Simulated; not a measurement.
# Optical response of TiO₂

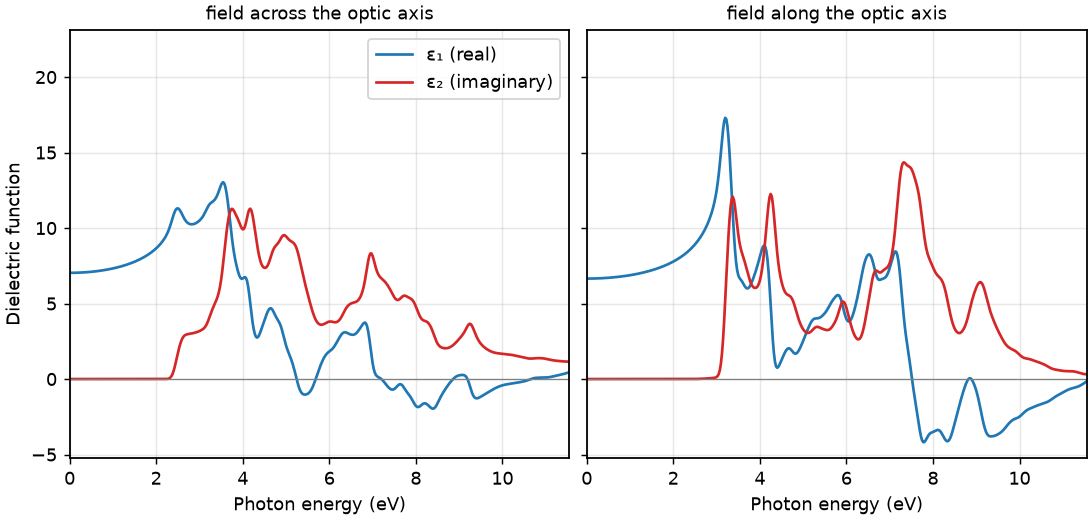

Anatase (TiO₂), space group I4₁/amd (No. 141); a = 3.784 Å and c = 9.515 Å. The response was computed with PBEsol, from independent transitions between the bands, on a mesh of 10 × 10 × 10 k-points with the bands interpolated in between, with Gaussian lines of 0.17 eV full width.

With the ions held still, the dielectric constant at zero frequency is 7.03 with the field across the optic axis; its root, 2.65, is the refractive index between the lattice vibrations and the gap. ε₂ is largest at 4.2 eV (11.3) and almost as large at 3.8 eV, with further clear peaks at 5.0 and 7.0 eV. ε₁ first turns negative at 5.2 eV. With the field along the optic axis, ε₁ starts from 6.65 (an index of 2.58). ε₂ is largest at 7.3 eV, where it reaches 14.4, with further clear peaks at 3.4, 4.3 and 9.1 eV. ε₁ first turns negative at 7.5 eV. The smallest vertical gap is 2.42 eV; what little ε₂ shows below it comes from the line width.

The attraction between electron and hole is left out; it would move strength to lower energies. Local fields are left out too. The smallest gap of all, 2.09 eV, is indirect; the weak absorption that sets in there needs phonons and is missing here. PBEsol as a rule gives too small gaps, so direct absorption probably starts at a higher energy in the real crystal.

The run (SCF, optical response and bands, PBEsol, TiO2, 6 atoms, k-mesh 8×8×8, cutoff 420 eV, dense mesh 10×10×10) took 31 s on 4 threads of Arm Neoverse V2, shared host.
